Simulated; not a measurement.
# Phonons of Rb

Rb in the cubic space group Im3̄m; a = 5.672 Å. Frequencies computed with PBE by linear response on a 3 × 3 × 3 mesh of wavevectors (a plane-wave cutoff of 420 eV and 9 × 9 × 9 k-points), at the computed lattice constants.

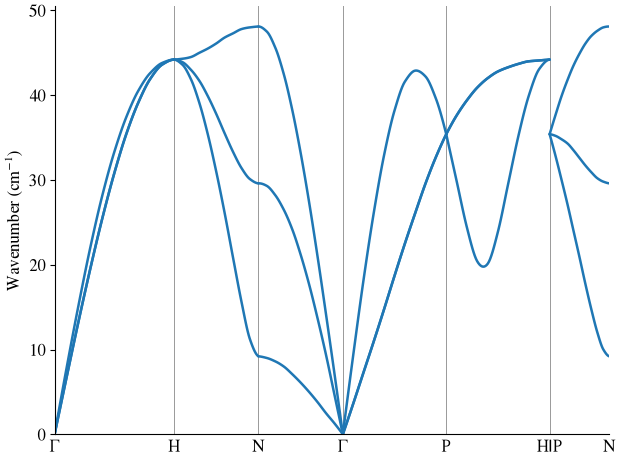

One atom in the primitive cell leaves just the three acoustic branches. The highest frequency on these lines is 48.1 cm⁻¹, at N. Along Γ–P, for example, the two lowest branches coincide: they are the transverse acoustic pair, which reaches 35.4 cm⁻¹ at P. The slopes of the acoustic branches next to Γ give speeds of sound towards H of 1.1 km/s for the two transverse waves and 1.3 km/s for the longitudinal one.

Cost of the run (DFPT phonons and electron-phonon coupling, PBE, Rb, 1 atom, k-mesh 9×9×9, cutoff 420 eV, q-mesh 3×3×3, dense mesh 12×12×12): 56 s of wall time on 4 threads of Intel Xeon Platinum 8559C (Emerald Rapids), shared host.
